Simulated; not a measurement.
# C₂H₃ClO₂Zr: one molecule under many settings

How do the results and run time of C₂H₃ClO₂Zr respond when the settings are drawn wide?

Computed with an electronic-structure code, Gaussian basis. Level: the settings change from run to run.

2 further runs of the same task are left out: 1 for a known fault of the program, 1 set aside as unsound or not needed.

**1. The relaxed structure**

The geometry comes from an earlier relaxation with PBE0-D4 in a triple-zeta def2 set; it is a stationary point, not always the lowest conformer. Zr takes a core potential in def2 sets; no spin-orbit term is included.

9 atoms, charge 0, spin multiplicity 1.

Atoms are counted from 1 here; the program's logs count them from 0.

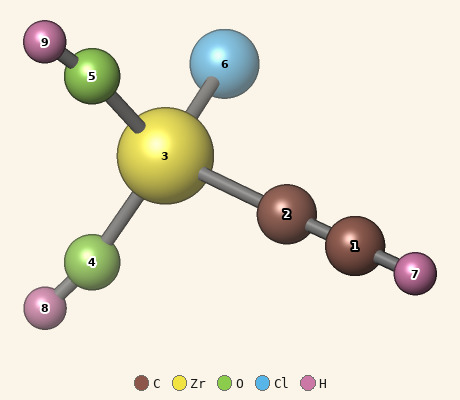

The geometry (carbon brown, zirconium yellow, oxygen green, chlorine blue, hydrogen pink); atoms are numbered from 1 in the order of the file.

Geometry (Å):

```
atom    x (Å)    y (Å)    z (Å)
  C1   2.3968  -0.3649  -1.2684
  C2   1.3174  -0.1205  -0.7667
 Zr3  -0.6339   0.3521   0.1134
  O4  -1.7607  -1.1501  -0.1606
  O5  -0.3573   0.6977   1.9589
 Cl6  -1.5465   2.2576  -0.9436
  H7   3.3443  -0.5773  -1.7108
  H8  -2.3847  -1.8699  -0.1309
  H9  -0.3753   0.7753   2.9087
```

**2. revPBE0/STO-3G**

This run has D3(BJ) dispersion.

The input, in.yaml:

```yaml
crystal:
  periodic: [false, false, false]
  atoms:
    - {symbol: C, position_ang: [2.396785, -0.364935, -1.268427]}
    - {symbol: C, position_ang: [1.317418, -0.120540, -0.766699]}
    - {symbol: Zr, position_ang: [-0.633891, 0.352104, 0.113376]}
    - {symbol: O, position_ang: [-1.760745, -1.150105, -0.160578]}
    - {symbol: O, position_ang: [-0.357340, 0.697727, 1.958923]}
    - {symbol: Cl, position_ang: [-1.546545, 2.257626, -0.943586]}
    - {symbol: H, position_ang: [3.344343, -0.577274, -1.710792]}
    - {symbol: H, position_ang: [-2.384740, -1.869884, -0.130888]}
    - {symbol: H, position_ang: [-0.375266, 0.775280, 2.908672]}
basis:
  gaussian: {orbitals: STO-3G}
hamiltonian: {xc: {name: revPBE0}, dispersion: d3bj}
```

The run is started by

```
$ dft run in.yaml --threads 2 --pin off --events-out ev --progress --plain --max-ram 32768MiB --backend cpu
```

Standard output:

```text
Functional definition: revPBE0
  name "revPBE0"
  cite "Zhang & Yang, Phys. Rev. Lett. 80, 890 (1998) doi:10.1103/PhysRevLett.80.890"
  cite "Adamo & Barone, J. Chem. Phys. 110, 6158 (1999) doi:10.1063/1.478522"
  cite "Perdew, Burke & Ernzerhof, Phys. Rev. Lett. 77, 3865 (1996) doi:10.1103/PhysRevLett.77.3865"
  parameter a = 0.25
  parameter kappa = 1.245
  parameter beta = 0.06672455060314922
  exchange = (1 - a)*pbe_x(kappa = kappa, mu = beta*pi^2/3) + a*exact_x
  correlation = pbe_c(beta = beta)
749 factors; integrals over basis functions are off by at most 6.2e-5 eV
mean field evaluation 1: about -113891.3447 eV, gradient 2.0e1 eV
mean field evaluation 2: about -113890.1161 eV, gradient 3.1e1 eV
mean field evaluation 4: about -113892.8152 eV, gradient 1.5e0 eV
mean field evaluation 8: about -113892.7334 eV, gradient 8.0e-2 eV
mean field -113892.73340516 eV, -4185.4807533723 hartree, gradient 1.2e-5 eV, S^2 0.000000; 0 other end points of the search recorded, 0 dependent functions left out
reference -113892.73343311 eV, -4185.4807543993 hartree; 44, 44 occupied and 15, 15 virtual orbitals, 749 factors
Total energy: -113893.15259788 eV, -4185.4961584206 hartree
```

Wall time 3.6 s (2 threads, shared host); peak memory 0.49 GiB.

**3. RPBE/ANO-RCC-VTZP**

Set apart from the defaults: D4 dispersion.

in.yaml, as its differences from that of step 2:

```diff
@@ -13,3 +13,4 @@
 basis:
-  gaussian: {orbitals: STO-3G}
-hamiltonian: {xc: {name: revPBE0}, dispersion: d3bj}
+  gaussian: {orbitals: ANO-RCC-VTZP}
+hamiltonian: {xc: {name: RPBE}, dispersion: d4}
+output: {forces: true}
```

Same command.

Standard output:

```text
Functional definition: RPBE
  name "RPBE"
  cite "Hammer, Hansen & Nørskov, Phys. Rev. B 59, 7413 (1999) doi:10.1103/PhysRevB.59.7413"
  cite "Perdew, Burke & Ernzerhof, Phys. Rev. Lett. 77, 3865 (1996) doi:10.1103/PhysRevLett.77.3865"
  parameter kappa = 0.804
  parameter beta = 0.06672455060314922
  exchange = rpbe_x(kappa = kappa, mu = beta*pi^2/3)
  correlation = pbe_c(beta = beta)
1909 factors; their error is unknown
mean field evaluation 1: about -116680.9428 eV, gradient 1.1e2 eV
mean field evaluation 2: about -116462.4199 eV, gradient 3.3e2 eV
mean field evaluation 4: about -116695.8364 eV, gradient 5.0e1 eV
mean field evaluation 8: about -116702.1802 eV, gradient 6.6e-1 eV
mean field evaluation 16: about -116702.1443 eV, gradient 4.8e-3 eV
mean field -116702.14430737 eV, -4288.7246997414 hartree, gradient 6.8e-5 eV, S^2 0.000000; 0 other end points of the search recorded, 0 dependent functions left out
the calculation of the forces begins
reference -116702.14438333 eV, -4288.7247025327 hartree; 44, 44 occupied and 220, 220 virtual orbitals, 1909 factors
Total energy: -116702.78612215 eV, -4288.7482859996 hartree
Relativity: scalar
Atom 0 at     2.396785    -0.364935    -1.268427 Å, force     1.018273    -0.233983    -0.470347 eV/Å
Atom 1 at     1.317418    -0.120540    -0.766699 Å, force    -1.131377     0.249494     0.531741 eV/Å
Atom 2 at    -0.633891     0.352104     0.113376 Å, force     0.219382     0.093149    -0.226064 eV/Å
Atom 3 at    -1.760745    -1.150105    -0.160578 Å, force     0.030550    -0.040898    -0.111600 eV/Å
Atom 4 at    -0.357340     0.697727     1.958923 Å, force     0.108185     0.062000     0.003537 eV/Å
Atom 5 at    -1.546545     2.257626    -0.943586 Å, force    -0.112542     0.230467    -0.126363 eV/Å
Atom 6 at     3.344343    -0.577274    -1.710792 Å, force     0.201415    -0.043220    -0.095693 eV/Å
Atom 7 at    -2.384740    -1.869884    -0.130888 Å, force    -0.308973    -0.345246     0.031924 eV/Å
Atom 8 at    -0.375266     0.775280     2.908672 Å, force    -0.024912     0.028239     0.462864 eV/Å
Dipole moment:    -0.112092    -0.460758     0.473783 e Å
```

Wall time 29 s (2 threads, shared host); peak memory 0.69 GiB.

Largest force 1.275 eV/Å, dipole 3.22 D.

**4. CCSD/def2-TZVPP**

Set apart from the defaults: unrestricted orbitals, a grid of angular degree 23, correlated electrons set to outside_noble_gas.

in.yaml, as its differences from that of step 3:

```diff
@@ -13,4 +13,5 @@
 basis:
-  gaussian: {orbitals: ANO-RCC-VTZP}
-hamiltonian: {xc: {name: RPBE}, dispersion: d4}
-output: {forces: true}
+  gaussian: {orbitals: def2-TZVPP, final_grid: {core_spheres: 8, valence_spheres: 7, degree: 23}}
+magnetization: {spin_polarized: true, initial_magnetization: 0}
+hamiltonian: {xc: {name: HF}}
+correlation: {method: ccsd, electrons: outside_noble_gas}
```

The run is started by

```
$ dft run in.yaml --threads 2 --pin off --events-out ev --progress --plain --max-ram 32768MiB --backend cuda --devices 0, --max-vram 18GiB
```

Standard output:

```text
Functional definition: HF
  name "HF"
  cite "Fock, Z. Phys. 61, 126 (1930) doi:10.1007/BF01340294"
  parent pbe
  exchange = exact_x
  correlation = 0
1661 factors; integrals over basis functions are off by at most 1.1e-3 eV
mean field evaluation 1: about -19953.0816 eV, gradient 4.5e1 eV
mean field evaluation 2: about -19953.1023 eV, gradient 4.5e1 eV
mean field evaluation 4: about -19960.4775 eV, gradient 3.4e0 eV
mean field evaluation 8: about -19960.5447 eV, gradient 1.1e-1 eV
mean field evaluation 16: about -19960.5130 eV, gradient 1.3e0 eV
mean field evaluation 32: about -19960.5438 eV, gradient 9.1e-2 eV
mean field evaluation 64: about -19956.2255 eV, gradient 6.4e-1 eV
mean field -19960.54478856 eV, -733.5364912365 hartree, gradient 8.7e-6 eV, S^2 0.000000; 2 other end points of the search recorded, 0 dependent functions left out
13 core orbitals not correlated: weight in the atoms' cores, before any rotation towards them, 0.929 or more for the frozen orbitals, at most 0.062 for the correlated occupied ones
reference -19960.54478856 eV, -733.5364912365 hartree; 17, 17 occupied and 234, 234 virtual orbitals, 1661 factors
second order -29.64572322 eV of doubles, -0.00000000 eV of singles
cycle   1  -29.13944053 eV  change    5.1e-1 eV  update   1.5e-1
cycle   2  -29.89369381 eV  change   -7.5e-1 eV  update   5.5e-2
cycle   3  -30.10788377 eV  change   -2.1e-1 eV  update   2.6e-2
cycle   4  -30.11148416 eV  change   -3.6e-3 eV  update   7.3e-3
cycle   5  -30.10522941 eV  change    6.3e-3 eV  update   2.6e-3
cycle   6  -30.10630140 eV  change   -1.1e-3 eV  update   7.9e-4
cycle   7  -30.10639280 eV  change   -9.1e-5 eV  update   3.1e-4
cycle   8  -30.10637628 eV  change    1.7e-5 eV  update   9.0e-5
cycle   9  -30.10644075 eV  change   -6.4e-5 eV  update   3.9e-5
cycle  10  -30.10644236 eV  change   -1.6e-6 eV  update   1.3e-5
Total energy: -19990.65123092 eV, -734.6428825863 hartree
```

Wall time 14 s (1 × H100 (card shared with other runs) with 2 threads, shared host); peak host memory 0.83 GiB.

⟨S²⟩ 0.000, T1 0.016.

**5. revPBE0/cc-pVTZ-DK**

Options: charge -1, multiplicity 2, high accuracy.

in.yaml, as its differences from that of step 4:

```diff
@@ -13,5 +13,6 @@
 basis:
-  gaussian: {orbitals: def2-TZVPP, final_grid: {core_spheres: 8, valence_spheres: 7, degree: 23}}
-magnetization: {spin_polarized: true, initial_magnetization: 0}
-hamiltonian: {xc: {name: HF}}
-correlation: {method: ccsd, electrons: outside_noble_gas}
+  gaussian: {orbitals: cc-pVTZ-DK}
+total_charge: -1
+magnetization: {spin_polarized: true, initial_magnetization: 1}
+hamiltonian: {xc: {name: revPBE0}}
+accuracy: high
```

The run is started by

```
$ dft run in.yaml --threads 2 --pin off --events-out ev --progress --plain --max-ram 32768MiB --backend cpu
```

Standard output:

```text
Functional definition: revPBE0
  name "revPBE0"
  cite "Zhang & Yang, Phys. Rev. Lett. 80, 890 (1998) doi:10.1103/PhysRevLett.80.890"
  cite "Adamo & Barone, J. Chem. Phys. 110, 6158 (1999) doi:10.1063/1.478522"
  cite "Perdew, Burke & Ernzerhof, Phys. Rev. Lett. 77, 3865 (1996) doi:10.1103/PhysRevLett.77.3865"
  parameter a = 0.25
  parameter kappa = 1.245
  parameter beta = 0.06672455060314922
  exchange = (1 - a)*pbe_x(kappa = kappa, mu = beta*pi^2/3) + a*exact_x
  correlation = pbe_c(beta = beta)
4461 factors; integrals over basis functions are off by at most 2.3e-8 eV
mean field evaluation 1: about -116684.2903 eV, gradient 5.1e1 eV
mean field evaluation 2: about -116591.1633 eV, gradient 1.3e2 eV
mean field evaluation 4: about -116694.5890 eV, gradient 1.5e1 eV
mean field evaluation 8: about -116695.6295 eV, gradient 3.4e-1 eV
mean field evaluation 16: about -116695.6904 eV, gradient 1.2e-2 eV
mean field evaluation 32: about -116695.6904 eV, gradient 2.6e-4 eV
mean field evaluation 64: about -116695.6234 eV, gradient 4.4e-1 eV
mean field -116695.69044728 eV, -4288.4875247576 hartree, gradient 3.8e-8 eV, S^2 0.757082; 8 other end points of the search recorded, 0 dependent functions left out
reference -116695.69045343 eV, -4288.4875249836 hartree; 45, 44 occupied and 228, 229 virtual orbitals, 4461 factors
Total energy: -116695.69045343 eV, -4288.4875249836 hartree
Relativity: scalar
```

Run time: 6.2 min. Hardware: 2 threads, shared host; peak memory 2.8 GiB.

⟨S²⟩ 0.757.

**6. HSE06/x2c-TZVPPall**

Set apart from the defaults: atoms shaken by 0.03 Å.

The input, in.yaml:

```yaml
crystal:
  periodic: [false, false, false]
  atoms:
    - {symbol: C, position_ang: [2.371573, -0.336512, -1.264680]}
    - {symbol: C, position_ang: [1.291237, -0.075653, -0.811781]}
    - {symbol: Zr, position_ang: [-0.677303, 0.326272, 0.138804]}
    - {symbol: O, position_ang: [-1.694429, -1.163469, -0.113300]}
    - {symbol: O, position_ang: [-0.339786, 0.695057, 1.994661]}
    - {symbol: Cl, position_ang: [-1.539261, 2.224020, -0.900952]}
    - {symbol: H, position_ang: [3.346620, -0.552473, -1.694058]}
    - {symbol: H, position_ang: [-2.368286, -1.874547, -0.123010]}
    - {symbol: H, position_ang: [-0.397655, 0.780691, 2.881137]}
basis:
  gaussian: {orbitals: x2c-TZVPPall}
hamiltonian: {xc: {name: HSE06}}
output: {forces: true}
```

Same command.

Standard output:

```text
Functional definition: HSE06
  name "HSE06"
  cite "Heyd, Scuseria & Ernzerhof, J. Chem. Phys. 118, 8207 (2003) doi:10.1063/1.1564060"
  cite "Krukau, Vydrov, Izmaylov & Scuseria, J. Chem. Phys. 125, 224106 (2006) doi:10.1063/1.2404663"
  cite "Heyd & Scuseria, J. Chem. Phys. 120, 7274 (2004) doi:10.1063/1.1668634"
  cite "Ernzerhof & Perdew, J. Chem. Phys. 109, 3313 (1998) doi:10.1063/1.476928"
  cite "Perdew, Burke & Ernzerhof, Phys. Rev. Lett. 77, 3865 (1996) doi:10.1103/PhysRevLett.77.3865"
  parent pbe
  parameter a = 0.25
  parameter omega = 0.11/bohr
  # The whole range is PBE's own exchange, as in plane waves. The composition of these papers is wPBEh.
  exchange = pbe_x - a*pbe_x_sr(omega) + a*exact_x_sr(omega)
  correlation = pbe_c
1766 factors; their error is unknown
116 factors; integrals over basis functions are off by at most 1.7e-6 eV
mean field evaluation 1: about -116670.3588 eV, gradient 9.6e1 eV
mean field evaluation 2: about -116595.2420 eV, gradient 2.2e2 eV
mean field evaluation 4: about -116685.8427 eV, gradient 2.2e1 eV
mean field evaluation 8: about -116687.0145 eV, gradient 3.1e-1 eV
mean field evaluation 16: about -116687.3279 eV, gradient 4.4e-4 eV
mean field -116687.32792321 eV, -4288.1802076664 hartree, gradient 3.0e-5 eV, S^2 0.000000; 0 other end points of the search recorded, 0 dependent functions left out
the calculation of the forces begins
reference -116687.32799529 eV, -4288.1802103151 hartree; 44, 44 occupied and 243, 243 virtual orbitals, 1766 factors
Total energy: -116687.32799529 eV, -4288.1802103151 hartree
Relativity: scalar
Atom 0 at     2.371573    -0.336512    -1.264680 Å, force     2.118454    -0.450415    -0.969246 eV/Å
Atom 1 at     1.291237    -0.075653    -0.811781 Å, force    -1.727294     0.292284     0.807437 eV/Å
Atom 2 at    -0.677303     0.326272     0.138804 Å, force     2.264190     1.708901     0.809139 eV/Å
Atom 3 at    -1.694429    -1.163469    -0.113300 Å, force    -2.421018    -2.874345    -0.315265 eV/Å
Atom 4 at    -0.339786     0.695057     1.994661 Å, force     0.091043    -0.503673    -4.458041 eV/Å
Atom 5 at    -1.539261     2.224020    -0.900952 Å, force    -0.321026     0.378852    -0.245381 eV/Å
Atom 6 at     3.346620    -0.552473    -1.694058 Å, force    -0.701600     0.144362     0.326796 eV/Å
Atom 7 at    -2.368286    -1.874547    -0.123010 Å, force     0.948832     0.933459    -0.010913 eV/Å
Atom 8 at    -0.397655     0.780691     2.881137 Å, force    -0.251580     0.370576     4.055475 eV/Å
Dipole moment:    -0.320626    -0.535516     0.424745 e Å
```

It took 34 s on 2 threads, shared host; peak memory 1.2 GiB.

Largest force 4.487 eV/Å, dipole 3.63 D.

[end of part 1 of 2]

Hardware used for the timed runs behind this: 2 threads (processor not recorded), plus one NVIDIA H100 GPU for one of the runs. Some GPUs were shared, and the program was a development build.
